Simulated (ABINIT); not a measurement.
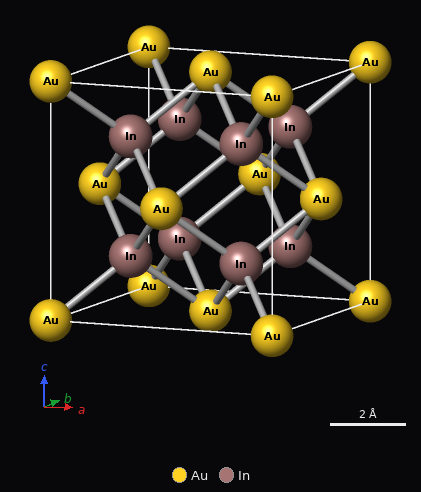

*The input geometry (ball-and-stick view of the cell 4 times as large as that of the calculation, set on its symmetry axes, seen slightly off an axis). An atom can appear more than once, as a periodic image.*

**Positron calculation, with input and output: In2Au (part 1 of 2)**

- system: In2Au (Fm-3m, 3 atoms in the cell)
- method: Kohn-Sham DFT of a periodic cell, PBEsol, JTH PAW PBE v2.0, no spin polarisation (ABINIT 10.8.3)

The structure derives from an entry of the Crystallography Open Database.

The input
```
ndtset 2

pp_dirpath "./"
pseudos "Au.GGA_PBE-JTH.xml, In.GGA_PBE-JTH.xml"

acell 3*1.0
rprim
     0.0000000000     6.1434996312     6.1434996312
     6.1434996312     0.0000000000     6.1434996312
     6.1434996312     6.1434996312     0.0000000000
ntypat 2
znucl 79 49
natom 3
typat 1 2 2
xred
            0.0            0.0            0.0
            3/4            3/4            3/4
            1/4            1/4            1/4

ecut 16.0
pawecutdg 32.0

ixc -116133

nstep 80

iomode 3
prteig 0
prtebands 0
prtwf 0

kptopt1 1
ngkpt1 5 5 5
nshiftk1 1
shiftk1 0.0 0.0 0.0
nband1 23
occopt1 3
tsmear1 0.00367493
tolvrs1 1.0e-10
prtden1 1

positron2 1
ixcpositron2 3
getden2 1
kptopt2 0
nkpt2 1
kpt2 0.0 0.0 0.0
nband2 1
occopt2 2
occ2 1.0
posocc2 1.0
toldfe2 1.0e-7
nline2 10
nnsclo2 2
optforces2 0
optstress2 0
prtden2 0
```

Launched with:
```bash
abinit run.abi > log 2>&1
```

Log
```
.Version 10.8.3 of ABINIT
 DATASET    1 : space group Fm -3 m (#225); Bravais cF (face-center cubic)
================================================================================
 Values of the parameters that define the memory need for DATASET  1.
     intxc =       0    ionmov =       0      iscf =      17    lmnmax =      18
     lnmax =       6     mgfft =      32  mpssoang =       3    mqgrid =    3001
     natom =       3  nloc_mem =       2    nspden =       1   nspinor =       1
    nsppol =       1      nsym =      48    n1xccc =       1    ntypat =       2
    occopt =       3   xclevel =       2
       mpw =        1430          nfft =       32768          nkpt =          10
 PAW method is used; the additional fine FFT grid is defined by:
   mgfftf=        48    nfftf =    110592
================================================================================
================================================================================

 DATASET    2 : space group Fm -3 m (#225); Bravais cF (face-center cubic)
================================================================================
 Values of the parameters that define the memory need for DATASET  2.
     intxc =       0    ionmov =       0      iscf =      17    lmnmax =      18
     lnmax =       6     mgfft =      32  mpssoang =       3    mqgrid =    3001
     natom =       3  nloc_mem =       2    nspden =       1   nspinor =       1
    nsppol =       1      nsym =      48    n1xccc =       1    ntypat =       2
    occopt =       2   xclevel =       2
       mpw =         706          nfft =       32768          nkpt =           1
 PAW method is used; the additional fine FFT grid is defined by:
   mgfftf=        48    nfftf =    110592
================================================================================
================================================================================

--------------------------------------------------------------------------------
------------- Echo of variables that govern the present computation ------------
--------------------------------------------------------------------------------
 -outvars: echo values of preprocessed input variables --------
            acell      1.0000000000E+00  1.0000000000E+00  1.0000000000E+00 Bohr
              amu      1.96966540E+02  1.14820000E+02
             ecut      1.60000000E+01 Hartree
           getden1          0
           getden2          1
              ixc     -116133
      ixcpositron1          1
      ixcpositron2          3
           jdtset        1    2
           kptopt1          1
           kptopt2          0
         kptrlatt        5    0    0      0    5    0      0    0    5
          kptrlen1     4.34411025E+01
          kptrlen2     3.00000000E+01
            natom           3
            nband1         23
            nband2          1
           ndtset           2
            ngfft          32      32      32
          ngfftdg          48      48      48
             nkpt1         10
             nkpt2          1
            nline1          4
            nline2         10
           nnsclo1          0
           nnsclo2          2
            nstep          80
             nsym          48
           ntypat           2
           occopt1          3
           occopt2          2
        optforces1          2
        optforces2          0
        optstress1          1
        optstress2          0
        pawecutdg      3.20000000E+01 Hartree
         positron1          0
         positron2          1
           prtden1          1
           prtden2          0
        prtebands           0
           prteig           0
            prtwf           0
            rprim      0.0000000000E+00  6.1434996312E+00  6.1434996312E+00
                       6.1434996312E+00  0.0000000000E+00  6.1434996312E+00
                       6.1434996312E+00  6.1434996312E+00  0.0000000000E+00
           shiftk1     0.00000000E+00  0.00000000E+00  0.00000000E+00
           shiftk2     5.00000000E-01  5.00000000E-01  5.00000000E-01
          spgroup         225
           toldfe1     0.00000000E+00 Hartree
           toldfe2     1.00000000E-07 Hartree
           tolvrs1     1.00000000E-10
           tolvrs2     0.00000000E+00
           tsmear1     3.67493000E-03 Hartree
           tsmear2     1.00000000E-02 Hartree
            typat      1  2  2
           useylm           1
           xangst      0.0000000000E+00  0.0000000000E+00  0.0000000000E+00
                       4.8764999967E+00  4.8764999967E+00  4.8764999967E+00
                       1.6254999989E+00  1.6254999989E+00  1.6254999989E+00
            xcart      0.0000000000E+00  0.0000000000E+00  0.0000000000E+00
                       9.2152494468E+00  9.2152494468E+00  9.2152494468E+00
                       3.0717498156E+00  3.0717498156E+00  3.0717498156E+00
             xred      0.0000000000E+00  0.0000000000E+00  0.0000000000E+00
                       7.5000000000E-01  7.5000000000E-01  7.5000000000E-01
                       2.5000000000E-01  2.5000000000E-01  2.5000000000E-01
            znucl       79.00000   49.00000

================================================================================

 chkinp: Checking input parameters for consistency, jdtset=   1.

 chkinp: Checking input parameters for consistency, jdtset=   2.

================================================================================
== DATASET  1 ==================================================================

--- !DatasetInfo
iteration_state: {dtset: 1, }
dimensions: {natom: 3, nkpt: 10, mband: 23, nsppol: 1, nspinor: 1, nspden: 1, mpw: 1430, }
cutoff_energies: {ecut:  16.0, pawecutdg:  32.0, }
electrons: {nelect:   3.70000000E+01, charge:   0.00000000E+00, occopt:   3.00000000E+00, tsmear:   3.67493000E-03, }
meta: {optdriver: 0, ionmov: 0, optcell: 0, iscf: 17, paral_kgb: 0, }
...

 Real(R)+Recip(G) space primitive vectors, cartesian coordinates (Bohr,Bohr^-1):
 R(1)=  0.0000000  6.1434996  6.1434996  G(1)= -0.0813868  0.0813868  0.0813868
 R(2)=  6.1434996  0.0000000  6.1434996  G(2)=  0.0813868 -0.0813868  0.0813868
 R(3)=  6.1434996  6.1434996  0.0000000  G(3)=  0.0813868  0.0813868 -0.0813868
 Unit cell volume ucvol=  4.6374315E+02 bohr^3
 Angles (23,13,12)=  6.00000000E+01  6.00000000E+01  6.00000000E+01 degrees

 Coarse grid specifications (used for wave-functions):

 getcut: wavevector=  0.0000  0.0000  0.0000  ngfft=  32  32  32
         ecut(hartree)=     16.000   => boxcut(ratio)=   2.04547

 Fine grid specifications (used for densities):

 getcut: wavevector=  0.0000  0.0000  0.0000  ngfft=  48  48  48
         ecut(hartree)=     32.000   => boxcut(ratio)=   2.16955

--- Pseudopotential description ------------------------------------------------
- pspini: atom type   1  psp file is ./Au.GGA_PBE-JTH.xml
 Pseudopotential format is: paw10
 basis_size (lnmax)=  6 (lmn_size= 18), orbitals=   0   0   1   1   2   2
 Spheres core radius: rc_sph= 2.50869560
 Shapefunction is SIN type: shapef(r)=[sin(pi*r/rshp)/(pi*r/rshp)]**2
 Radius for shape functions =  2.26305713
 Compensation charge density is not taken into account in XC energy/potential

- pspini: atom type   2  psp file is ./In.GGA_PBE-JTH.xml
 Pseudopotential format is: paw10
 basis_size (lnmax)=  6 (lmn_size= 18), orbitals=   0   0   1   1   2   2
 Spheres core radius: rc_sph= 2.50644782
 Shapefunction is BESSEL type: shapef(r,l)=aa(1,l)*jl(q(1,l)*r)+aa(2,l)*jl(q(2,l)*r)
 Radius for shape functions =  1.40569481
 Compensation charge density is not taken into account in XC energy/potential

   3.20033910E+03                                ecore*ucvol(ha*bohr**3)
--------------------------------------------------------------------------------

================================================================================

--- !BeginCycle
iteration_state: {dtset: 1, }
solver: {iscf: 17, nstep: 80, nline: 4, wfoptalg: 10, }
tolerances: {tolvrs: 1.00E-10, }
...

     iter   Etot(hartree)      deltaE(h)  residm     nres2
 ETOT  1  -150.07355383037    -1.501E+02 1.386E-01 2.277E+01
 ETOT  2  -150.41058554646    -3.370E-01 1.238E-02 1.481E+01
 ETOT  3  -150.30519580445     1.054E-01 5.665E-03 3.771E+00
 ETOT  4  -150.29990534473     5.290E-03 2.031E-03 5.967E-01
 ETOT  5  -150.30128636175    -1.381E-03 1.837E-03 1.031E-02
 ETOT  6  -150.30229340828    -1.007E-03 1.569E-03 6.890E-02
 ETOT  7  -150.30232695061    -3.354E-05 2.870E-03 1.677E-02
 ETOT  8  -150.30237121085    -4.426E-05 2.261E-03 1.239E-02
 ETOT  9  -150.30236636314     4.848E-06 1.773E-03 1.003E-02
 ETOT 10  -150.30235250518     1.386E-05 1.092E-03 6.091E-03
 ETOT 11  -150.30234328334     9.222E-06 5.271E-04 6.648E-04
 ETOT 12  -150.30234393305    -6.497E-07 2.335E-04 4.273E-05
 ETOT 13  -150.30234439520    -4.622E-07 2.974E-04 1.373E-05
 ETOT 14  -150.30234445686    -6.166E-08 1.201E-04 1.798E-05
 ETOT 15  -150.30234441662     4.025E-08 1.492E-04 4.393E-06
 ETOT 16  -150.30234441640     2.168E-10 5.676E-05 3.478E-08
 ETOT 17  -150.30234441898    -2.576E-09 6.999E-05 6.144E-08
 ETOT 18  -150.30234441965    -6.765E-10 2.543E-05 4.139E-08
 ETOT 19  -150.30234441973    -7.890E-11 3.126E-05 1.028E-09
 ETOT 20  -150.30234441980    -7.068E-11 1.107E-05 1.994E-09
 ETOT 21  -150.30234441982    -1.847E-11 1.357E-05 1.133E-11

 At SCF step   21       nres2   =  1.13E-11 < tolvrs=  1.00E-10 =>converged.

 Cartesian components of stress tensor (hartree/bohr^3)
  sigma(1 1)= -2.67287794E-05  sigma(3 2)=  0.00000000E+00
  sigma(2 2)= -2.67287794E-05  sigma(3 1)=  0.00000000E+00
  sigma(3 3)= -2.67287794E-05  sigma(2 1)=  0.00000000E+00

--- !ResultsGS
iteration_state: {dtset: 1, }
comment   : Summary of ground state results
lattice_vectors:
- [  0.0000000,   6.1434996,   6.1434996, ]
- [  6.1434996,   0.0000000,   6.1434996, ]
- [  6.1434996,   6.1434996,   0.0000000, ]
lattice_lengths: [   8.68822,    8.68822,    8.68822, ]
lattice_angles: [ 60.000,  60.000,  60.000, ] # degrees, (23, 13, 12)
lattice_volume:   4.6374315E+02
convergence: {deltae: -1.847E-11, res2:  1.133E-11, residm:  1.357E-05, diffor: null, }
etotal    :  -1.50302344E+02
entropy   :   0.00000000E+00
fermie    :   2.32379377E-01
cartesian_stress_tensor: # hartree/bohr^3
- [ -2.67287794E-05,   0.00000000E+00,   0.00000000E+00, ]
- [  0.00000000E+00,  -2.67287794E-05,   0.00000000E+00, ]
- [  0.00000000E+00,   0.00000000E+00,  -2.67287794E-05, ]
pressure_GPa:   7.8639E-01
xred      :
- [  0.0000E+00,   0.0000E+00,   0.0000E+00, Au]
- [  7.5000E-01,   7.5000E-01,   7.5000E-01, In]
- [  2.5000E-01,   2.5000E-01,   2.5000E-01, In]
cartesian_forces: # hartree/bohr
- [  1.82621564E-30,   1.82621564E-30,  -1.82621564E-30, ]
- [ -5.02209300E-30,   5.93520082E-30,  -4.56553909E-31, ]
- [  3.19587737E-30,  -7.76141646E-30,   2.28276955E-30, ]
force_length_stats: {min:   3.16309827E-30, max:   8.69852024E-30, mean:   6.54994826E-30, }
...

 Integrated electronic density in atomic spheres:
 ------------------------------------------------
 Atom  Sphere_radius  Integrated_density
    1        2.50870          9.57622494
    2        2.50645         11.17831728
    3        2.50645         11.17831728

================================================================================

 ----iterations are completed or convergence reached----

 Mean square residual over all n,k,spin=   86.846E-09; max=  13.574E-06
 reduced coordinates (array xred) for    3 atoms
       0.000000000000      0.000000000000      0.000000000000
       0.750000000000      0.750000000000      0.750000000000
       0.250000000000      0.250000000000      0.250000000000
 rms dE/dt=  2.8604E-29; max dE/dt=  5.0487E-29; dE/dt below (all hartree)
    1       0.000000000000      0.000000000000      0.000000000000
    2      -0.000000000000      0.000000000000      0.000000000000
    3       0.000000000000     -0.000000000000      0.000000000000

 cartesian coordinates (angstrom) at end:
    1      0.00000000000000     0.00000000000000     0.00000000000000
    2      4.87649999672476     4.87649999672476     4.87649999672476
    3      1.62549999890825     1.62549999890825     1.62549999890825

 cartesian forces (hartree/bohr) at end:
    1      0.00000000000000     0.00000000000000    -0.00000000000000
    2     -0.00000000000000     0.00000000000000    -0.00000000000000
    3      0.00000000000000    -0.00000000000000     0.00000000000000
 frms,max,avg= 4.0321750E-30 7.7614165E-30   0.000E+00  0.000E+00  0.000E+00 h/b
```

Timing: a run of the ABINIT calculation behind this (3 atoms in its input) took 22 s (wall time) on one thread of Arm Neoverse V2. The host was shared, so the time is rough.
